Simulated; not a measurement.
# SiH₂ (singlet): correlated methods under varied settings at angle H2–Si1–H3 = 107.9°

What do other methods and options give for SiH₂ (singlet) at this geometry, and how long do they take?

Computed with an electronic-structure code, Gaussian basis. Level: the settings change from run to run.

9 further runs of the same task are left out: 1 for a mislabelled method, 7 that didn't finish, 1 set aside as unsound or not needed.

**1. The system**

The geometry derives from a PBE0/def2-TZVP stationary point (not a proven minimum). One angle is set to the value named; bond lengths are kept.

3 atoms, charge 0, spin multiplicity 1.

Atoms are counted from 1 here; the program's logs count them from 0.

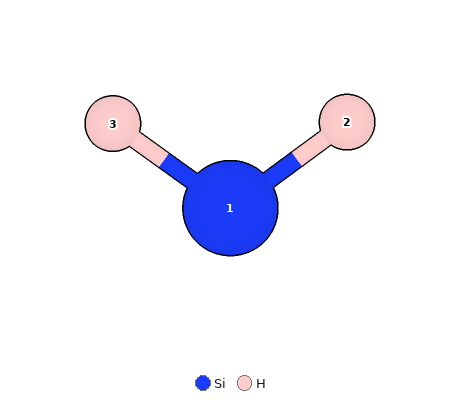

The geometry (silicon blue, hydrogen pink); atoms are numbered from 1 in the order of the file.

**2. CCSD/cc-pVDZ**

in.yaml reads:

```yaml
crystal:
  periodic: [false, false, false]
  atoms:
    - {symbol: Si, position_ang: [0.000000, -0.060123, 0.000000]}
    - {symbol: H, position_ang: [0.000000, 0.837642, -1.233403]}
    - {symbol: H, position_ang: [0.000000, 0.837642, 1.233403]}
basis:
  gaussian: {orbitals: cc-pVDZ}
magnetization: {spin_polarized: false}
hamiltonian: {xc: {name: PBE0}}
correlation: {method: ccsd, electrons: all, diis_vectors: 2}
```

Command:

```sh
dft run in.yaml --threads 1 --pin off --events-out ev --progress --plain --max-ram 2393MiB
```

The log of the run:

```text
Functional definition: PBE0
  name "PBE0"
  cite "Adamo & Barone, J. Chem. Phys. 110, 6158 (1999) doi:10.1063/1.478522"
  cite "Perdew, Burke & Ernzerhof, Phys. Rev. Lett. 77, 3865 (1996) doi:10.1103/PhysRevLett.77.3865"
  parent pbe
  parameter a = 0.25
  parameter kappa = 0.804
  parameter beta = 0.06672455060314922
  exchange = (1 - a)*pbe_x(kappa = kappa, mu = beta*pi^2/3) + a*exact_x
  correlation = pbe_c(beta = beta)
271 factors; integrals over basis functions are off by at most 1.3e-3 eV
mean field evaluation 1: about -7903.9616 eV, gradient 6.2e0 eV
mean field evaluation 2: about -7903.9602 eV, gradient 6.2e0 eV
mean field evaluation 4: about -7904.1248 eV, gradient 3.3e-1 eV
mean field evaluation 8: about -7904.1254 eV, gradient 7.1e-4 eV
mean field -7904.12535560 eV, -290.4712492099 hartree, gradient 2.4e-7 eV, S^2 0.000000; 0 other end points of the search recorded, 0 dependent functions left out; unrestricted orbitals would lower it
mean field evaluation 16: about -7891.5823 eV, gradient 7.5e0 eV
reference -7891.51215042 eV, -290.0077224688 hartree; 8, 8 occupied and 20, 20 virtual orbitals, 271 factors
second order -2.66064652 eV of doubles, -0.11193002 eV of singles
cycle   1  -3.24268969 eV  change   -4.7e-1 eV  update   5.9e-2
cycle   2  -3.45243790 eV  change   -2.1e-1 eV  update   2.6e-2
cycle   3  -3.46190361 eV  change   -9.5e-3 eV  update   9.7e-3
cycle   4  -3.46564024 eV  change   -3.7e-3 eV  update   3.8e-3
cycle   5  -3.46492383 eV  change    7.2e-4 eV  update   1.3e-3
cycle   6  -3.46536217 eV  change   -4.4e-4 eV  update   4.6e-4
cycle   7  -3.46540098 eV  change   -3.9e-5 eV  update   1.6e-4
cycle   8  -3.46548406 eV  change   -8.3e-5 eV  update   5.8e-5
cycle   9  -3.46548206 eV  change    2.0e-6 eV  update   2.3e-5
cycle  10  -3.46548637 eV  change   -4.3e-6 eV  update   1.0e-5
Total energy: -7894.97763679 eV, -290.1350767439 hartree
```

Run time: 0.3 s. Hardware: 1 thread of Intel Xeon 6975P-C, shared host.

From the report: correlation -3.4655 eV; T1 0.008; largest double amplitude 0.12. The orbitals are Kohn-Sham ones, so correlation energy and T1 don't compare with those on Hartree-Fock orbitals.

**3. CCSDT(Q) on RHF/6-31G**

in.yaml, as its differences from that of step 2:

```diff
@@ -7,5 +7,6 @@
 basis:
-  gaussian: {orbitals: cc-pVDZ}
+  gaussian: {orbitals: 6-31G}
 magnetization: {spin_polarized: false}
-hamiltonian: {xc: {name: PBE0}}
-correlation: {method: ccsd, electrons: all, diis_vectors: 2}
+correlation: {method: ccsdt_q, electrons: all}
+scf: {lower_state_search: full}
+output: {forces: true}
```

Same command.

The log of the run:

```text
Functional definition: HF
  name "HF"
  cite "Fock, Z. Phys. 61, 126 (1930) doi:10.1007/BF01340294"
  parent pbe
  exchange = exact_x
  correlation = 0
344 factors; integrals over basis functions are off by at most 4.2e-8 eV
mean field evaluation 1: about -7890.1567 eV, gradient 5.2e0 eV
mean field evaluation 2: about -7890.1571 eV, gradient 5.2e0 eV
mean field evaluation 4: about -7890.3394 eV, gradient 2.8e-1 eV
mean field evaluation 8: about -7890.3403 eV, gradient 9.1e-7 eV
mean field evaluation 16: about -7890.3403 eV, gradient 9.1e-7 eV
mean field -7890.34029638 eV, -289.9646576273 hartree, gradient 9.1e-7 eV, S^2 0.000000; 0 other end points of the search recorded, 0 dependent functions left out; unrestricted orbitals would lower it
reference -7890.34029638 eV, -289.9646576273 hartree; 8, 8 occupied and 9, 9 virtual orbitals, 344 factors
second order -1.29266001 eV of doubles, -0.00000000 eV of singles
cycle   1  -1.62438867 eV  change   -3.3e-1 eV  update   5.8e-2
cycle   2  -1.84505574 eV  change   -2.2e-1 eV  update   2.9e-2
cycle   3  -1.85192726 eV  change   -6.9e-3 eV  update   9.1e-3
cycle   4  -1.85706879 eV  change   -5.1e-3 eV  update   4.2e-3
cycle   5  -1.85596165 eV  change    1.1e-3 eV  update   2.1e-3
cycle   6  -1.85591864 eV  change    4.3e-5 eV  update   8.0e-4
cycle   7  -1.85619463 eV  change   -2.8e-4 eV  update   2.5e-4
cycle   8  -1.85614259 eV  change    5.2e-5 eV  update   7.8e-5
cycle   9  -1.85611695 eV  change    2.6e-5 eV  update   1.9e-5
cycle  10  -1.85612724 eV  change   -1.0e-5 eV  update   6.3e-6
cycle  11  -1.85612857 eV  change   -1.3e-6 eV  update   2.0e-6
cycle  12  -1.85612863 eV  change   -5.7e-8 eV  update   6.7e-7
perturbative correction -0.00135752 eV, -0.0000498880 hartree
the calculation of the forces begins
Total energy: -7892.19778253 eV, -290.0329189842 hartree
Atom 0 at     0.000000    -0.060123     0.000000 Å, force    -0.000000    -1.834107     0.000000 eV/Å
Atom 1 at     0.000000     0.837642    -1.233403 Å, force     0.000000     0.917054    -0.098800 eV/Å
Atom 2 at     0.000000     0.837642     1.233403 Å, force    -0.000000     0.917054     0.098800 eV/Å
Dipole moment:     0.000000     0.226441     0.000000 e Å
```

It took 3.8 s on 1 thread of Intel Xeon 6975P-C, shared host.

From the report: correlation -1.8575 eV; T1 0.006; largest double amplitude 0.13.

**4. CCSDTQ on UHF/STO-3G**

in.yaml reads:

```yaml
crystal:
  periodic: [false, false, false]
  atoms:
    - {symbol: Si, position_ang: [0.000000, -0.060123, 0.000000]}
    - {symbol: H, position_ang: [0.000000, 0.837642, -1.233403]}
    - {symbol: H, position_ang: [0.000000, 0.837642, 1.233403]}
basis:
  gaussian: {orbitals: STO-3G}
magnetization: {spin_polarized: true, initial_magnetization: 0}
correlation: {method: ccsdtq, electrons: outside_noble_gas}
```

Same command.

The log of the run:

```text
Functional definition: HF
  name "HF"
  cite "Fock, Z. Phys. 61, 126 (1930) doi:10.1007/BF01340294"
  parent pbe
  exchange = exact_x
  correlation = 0
163 factors; integrals over basis functions are off by at most 2.3e-8 eV
mean field evaluation 1: about -7799.9721 eV, gradient 4.0e0 eV
mean field evaluation 2: about -7799.9752 eV, gradient 4.0e0 eV
mean field evaluation 4: about -7800.1822 eV, gradient 2.4e-1 eV
mean field evaluation 8: about -7800.1829 eV, gradient 6.3e-6 eV
mean field evaluation 16: about -7800.2675 eV, gradient 7.5e-6 eV
mean field evaluation 32: about -7800.1829 eV, gradient 3.5e-6 eV
mean field evaluation 64: about -7798.4730 eV, gradient 2.0e0 eV
mean field -7800.26747342 eV, -286.6545424368 hartree, gradient 7.5e-6 eV, S^2 0.338763; 4 other end points of the search recorded, 0 dependent functions left out
determinant -7800.26747342 eV, -286.6545424368 hartree, with singles and doubles -7801.64424529 eV, -286.7051378702 hartree
determinant -7798.54278315 eV, -286.5911612386 hartree, with singles and doubles -7800.33819299 eV, -286.6571413331 hartree
determinant -7800.18294748 eV, -286.6514361660 hartree, with singles and doubles -7801.66534393 eV, -286.7059132308 hartree
determinant -7800.26747342 eV, -286.6545424368 hartree, with singles and doubles -7801.66444086 eV, -286.7058800434 hartree
determinant -7800.18294748 eV, -286.6514361660 hartree, with singles and doubles -7801.66557151 eV, -286.7059215942 hartree
5 core orbitals not correlated: weight in the atoms' cores, before any rotation towards them, 1.000 or more for the frozen orbitals, at most 0.000 for the correlated occupied ones
reference -7800.18294748 eV, -286.6514361660 hartree; 3, 3 occupied and 3, 3 virtual orbitals, 163 factors
second order -0.91927941 eV of doubles, -0.00000000 eV of singles
cycle   1  -1.24648394 eV  change   -3.3e-1 eV  update   5.8e-2
cycle   2  -1.48173464 eV  change   -2.4e-1 eV  update   2.8e-2
cycle   3  -1.48724480 eV  change   -5.5e-3 eV  update   6.7e-3
cycle   4  -1.48951551 eV  change   -2.3e-3 eV  update   2.4e-3
cycle   5  -1.48835982 eV  change    1.2e-3 eV  update   9.3e-4
cycle   6  -1.48893535 eV  change   -5.8e-4 eV  update   2.4e-4
cycle   7  -1.48888241 eV  change    5.3e-5 eV  update   5.5e-5
cycle   8  -1.48887334 eV  change    9.1e-6 eV  update   1.3e-5
cycle   9  -1.48887917 eV  change   -5.8e-6 eV  update   4.1e-6
cycle  10  -1.48887864 eV  change    5.3e-7 eV  update   1.1e-6
cycle  11  -1.48887856 eV  change    8.1e-8 eV  update   2.9e-7
Total energy: -7801.67182604 eV, -286.7061514440 hartree
```

It took 2.8 s on 1 thread of Intel Xeon 6975P-C, shared host.

From the report: ⟨S²⟩ of the determinant 0.000 (pure singlet: 0.00); correlation -1.4889 eV; T1 0.009; largest double amplitude 0.13.

**5. CCSDT(Q)/B on RHF/aug-cc-pVDZ**

in.yaml reads:

```yaml
crystal:
  periodic: [false, false, false]
  atoms:
    - {symbol: Si, position_ang: [0.000000, -0.060123, 0.000000]}
    - {symbol: H, position_ang: [0.000000, 0.837642, -1.233403]}
    - {symbol: H, position_ang: [0.000000, 0.837642, 1.233403]}
basis:
  gaussian: {orbitals: aug-cc-pVDZ}
magnetization: {spin_polarized: false}
hamiltonian: {pseudopotentials: {relativity: scalar}}
correlation: {method: ccsdt_q_b, electrons: outside_noble_gas}
accuracy: high
```

Launched as before.

The log of the run:

```text
Functional definition: HF
  name "HF"
  cite "Fock, Z. Phys. 61, 126 (1930) doi:10.1007/BF01340294"
  parent pbe
  exchange = exact_x
  correlation = 0
843 factors; integrals over basis functions are off by at most 3.7e-9 eV
mean field evaluation 1: about -7906.0954 eV, gradient 6.9e0 eV
mean field evaluation 2: about -7906.0968 eV, gradient 6.9e0 eV
mean field evaluation 4: about -7906.4436 eV, gradient 3.7e-1 eV
mean field evaluation 8: about -7906.4454 eV, gradient 2.0e-4 eV
mean field evaluation 16: about -7906.4435 eV, gradient 9.6e-2 eV
mean field -7906.44543363 eV, -290.5565105047 hartree, gradient 1.9e-8 eV, S^2 0.000000; 0 other end points of the search recorded, 0 dependent functions left out; unrestricted orbitals would lower it
5 core orbitals not correlated: weight in the atoms' cores, before any rotation towards them, 1.000 or more for the frozen orbitals, at most 0.000 for the correlated occupied ones
reference -7906.44543363 eV, -290.5565105047 hartree; 3, 3 occupied and 37, 37 virtual orbitals, 843 factors
second order -2.50577562 eV of doubles, -0.00000000 eV of singles
cycle   1  -3.04716705 eV  change   -5.4e-1 eV  update   6.9e-2
cycle   2  -3.37012750 eV  change   -3.2e-1 eV  update   3.3e-2
cycle   3  -3.39073506 eV  change   -2.1e-2 eV  update   1.2e-2
cycle   4  -3.39671012 eV  change   -6.0e-3 eV  update   6.6e-3
cycle   5  -3.39673637 eV  change   -2.6e-5 eV  update   3.1e-3
cycle   6  -3.39617931 eV  change    5.6e-4 eV  update   1.5e-3
cycle   7  -3.39712804 eV  change   -9.5e-4 eV  update   6.4e-4
cycle   8  -3.39738149 eV  change   -2.5e-4 eV  update   2.5e-4
cycle   9  -3.39718364 eV  change    2.0e-4 eV  update   1.0e-4
cycle  10  -3.39715345 eV  change    3.0e-5 eV  update   3.2e-5
cycle  11  -3.39717142 eV  change   -1.8e-5 eV  update   1.1e-5
cycle  12  -3.39717646 eV  change   -5.0e-6 eV  update   4.0e-6
cycle  13  -3.39717974 eV  change   -3.3e-6 eV  update   1.5e-6
cycle  14  -3.39717854 eV  change    1.2e-6 eV  update   5.6e-7
cycle  15  -3.39717818 eV  change    3.5e-7 eV  update   1.7e-7
cycle  16  -3.39717819 eV  change   -1.0e-8 eV  update   7.2e-8
cycle  17  -3.39717820 eV  change   -9.6e-9 eV  update   4.3e-8
cycle  18  -3.39717823 eV  change   -2.4e-8 eV  update   2.8e-8
cycle  19  -3.39717824 eV  change   -1.1e-8 eV  update   2.6e-8
cycle  20  -3.39717824 eV  change  -3.1e-10 eV  update   1.5e-8
cycle  21  -3.39717823 eV  change    3.4e-9 eV  update   1.0e-8
cycle  22  -3.39717822 eV  change    9.7e-9 eV  update   7.1e-9
cycle  23  -3.39717822 eV  change    5.9e-9 eV  update   3.8e-9
cycle  24  -3.39717822 eV  change    1.7e-9 eV  update   1.5e-9
cycle  25  -3.39717822 eV  change   5.4e-10 eV  update  5.4e-10
perturbative correction -0.00316176 eV, -0.0001161925 hartree
Total energy: -7909.84577360 eV, -290.6814706939 hartree
Relativity: scalar
```

It took 3.8 s on 1 thread of Intel Xeon 6975P-C, shared host.

From the report: correlation -3.4003 eV; T1 0.015; largest double amplitude 0.11.

**6. CCSDT(Q) on UHF/def2-SVPD**

in.yaml reads:

```yaml
crystal:
  periodic: [false, false, false]
  atoms:
    - {symbol: Si, position_ang: [0.000000, -0.060123, 0.000000]}
    - {symbol: H, position_ang: [0.000000, 0.837642, -1.233403]}
    - {symbol: H, position_ang: [0.000000, 0.837642, 1.233403]}
basis:
  gaussian: {orbitals: def2-SVPD}
magnetization: {spin_polarized: true, initial_magnetization: 0}
correlation: {method: ccsdt_q, electrons: outside_noble_gas}
output: {forces: true}
```

Same command.

The log of the run:

```text
Functional definition: HF
  name "HF"
  cite "Fock, Z. Phys. 61, 126 (1930) doi:10.1007/BF01340294"
  parent pbe
  exchange = exact_x
  correlation = 0
611 factors; integrals over basis functions are off by at most 1.7e-7 eV
mean field evaluation 1: about -7888.8352 eV, gradient 5.1e0 eV
mean field evaluation 2: about -7888.8350 eV, gradient 5.1e0 eV
mean field evaluation 4: about -7889.1546 eV, gradient 2.9e-1 eV
mean field evaluation 8: about -7889.1563 eV, gradient 1.0e-6 eV
mean field evaluation 16: about -7889.3860 eV, gradient 2.1e-4 eV
mean field evaluation 32: about -7889.1563 eV, gradient 1.6e-6 eV
mean field evaluation 64: about -7886.5637 eV, gradient 7.6e0 eV
mean field evaluation 96: about -7889.3859 eV, gradient 8.6e-2 eV
mean field evaluation 128: about -7888.2635 eV, gradient 1.5e-1 eV
mean field evaluation 160: about -7888.2223 eV, gradient 1.2e0 eV
mean field -7889.38603572 eV, -289.9295891950 hartree, gradient 1.9e-6 eV, S^2 0.570249; 5 other end points of the search recorded, 0 dependent functions left out
determinant -7889.38603572 eV, -289.9295891950 hartree, with singles and doubles -7892.39082624 eV, -290.0400132098 hartree
determinant -7888.26415791 eV, -289.8883609457 hartree, with singles and doubles -7891.32801935 eV, -290.0009557768 hartree
determinant -7889.15627110 eV, -289.9211455008 hartree, with singles and doubles -7892.46127684 eV, -290.0426022216 hartree
5 core orbitals not correlated: weight in the atoms' cores, before any rotation towards them, 1.000 or more for the frozen orbitals, at most 0.000 for the correlated occupied ones
reference -7889.38603572 eV, -289.9295891950 hartree; 3, 3 occupied and 32, 32 virtual orbitals, 611 factors
second order -2.16791179 eV of doubles, -0.00000000 eV of singles
cycle   1  -2.64442368 eV  change   -4.8e-1 eV  update   6.5e-2
cycle   2  -2.93324222 eV  change   -2.9e-1 eV  update   3.7e-2
cycle   3  -2.97519079 eV  change   -4.2e-2 eV  update   2.4e-2
cycle   4  -3.00767853 eV  change   -3.2e-2 eV  update   2.0e-2
cycle   5  -3.04155134 eV  change   -3.4e-2 eV  update   1.7e-2
cycle   6  -3.09625752 eV  change   -5.5e-2 eV  update   1.3e-2
cycle   7  -3.14443950 eV  change   -4.8e-2 eV  update   8.4e-3
cycle   8  -3.14543099 eV  change   -9.9e-4 eV  update   4.8e-3
cycle   9  -3.14960974 eV  change   -4.2e-3 eV  update   1.8e-3
cycle  10  -3.15159930 eV  change   -2.0e-3 eV  update   7.7e-4
cycle  11  -3.15040506 eV  change    1.2e-3 eV  update   3.6e-4
cycle  12  -3.15009002 eV  change    3.2e-4 eV  update   1.4e-4
cycle  13  -3.15024708 eV  change   -1.6e-4 eV  update   5.4e-5
cycle  14  -3.15022844 eV  change    1.9e-5 eV  update   2.3e-5
cycle  15  -3.15021876 eV  change    9.7e-6 eV  update   1.0e-5
cycle  16  -3.15021946 eV  change   -7.0e-7 eV  update   3.8e-6
cycle  17  -3.15021962 eV  change   -1.6e-7 eV  update   1.9e-6
cycle  18  -3.15022157 eV  change   -2.0e-6 eV  update   1.1e-6
cycle  19  -3.15022303 eV  change   -1.5e-6 eV  update   7.5e-7
cycle  20  -3.15022427 eV  change   -1.2e-6 eV  update   4.6e-7
cycle  21  -3.15022522 eV  change   -9.5e-7 eV  update   2.3e-7
cycle  22  -3.15022530 eV  change   -7.6e-8 eV  update   1.1e-7
perturbative correction -0.00393992 eV, -0.0001447895 hartree
the calculation of the forces begins
Total energy: -7892.54020095 eV, -290.0455026289 hartree
Atom 0 at     0.000000    -0.060123     0.000000 Å, force     0.000000    -1.133056     0.000000 eV/Å
Atom 1 at     0.000000     0.837642    -1.233403 Å, force    -0.000000     0.566528     0.471451 eV/Å
Atom 2 at     0.000000     0.837642     1.233403 Å, force    -0.000000     0.566528    -0.471451 eV/Å
Dipole moment:    -0.000000     0.095373     0.000000 e Å
```

Wall time 26 s (1 thread of Intel Xeon 6975P-C, shared host); peak memory 0.7 GiB.

From the report: ⟨S²⟩ of the determinant 0.570 (pure singlet: 0.00); correlation -3.1542 eV; T1 0.146; largest double amplitude 0.17. The determinant is far from a pure spin state, so its energy mixes those of several spin states (harmless only where they are near-degenerate, as at dissociation).

**7. All runs side by side**

```csv
level,correlated,functions,energy (eV),time
CCSD/cc-pVDZ (on PBE0 orbitals),all,28,-7894.9776,0.3 s
CCSDT(Q) on RHF/6-31G,all,17,-7892.1978,3.8 s
CCSDTQ on UHF/STO-3G,outside noble gas,11,-7801.6718,2.8 s
CCSDT(Q)/B on RHF/aug-cc-pVDZ (relativity set),outside noble gas,45,-7909.8458,3.8 s
CCSDT(Q) on UHF/def2-SVPD,outside noble gas,40,-7892.5402,26 s
```

**8. Results**

```
quantity                                   value
    runs                                       5
quickest  CCSD/cc-pVDZ (on PBE0 orbitals), 0.3 s
 slowest         CCSDT(Q) on UHF/def2-SVPD, 26 s
```

In words: Total energies in different bases, with other cores or another treatment of relativity can't be set against each other. CCSDT(Q) on UHF/def2-SVPD took 85 times as long as CCSD/cc-pVDZ (on PBE0 orbitals); the jobs differ in more than the method.
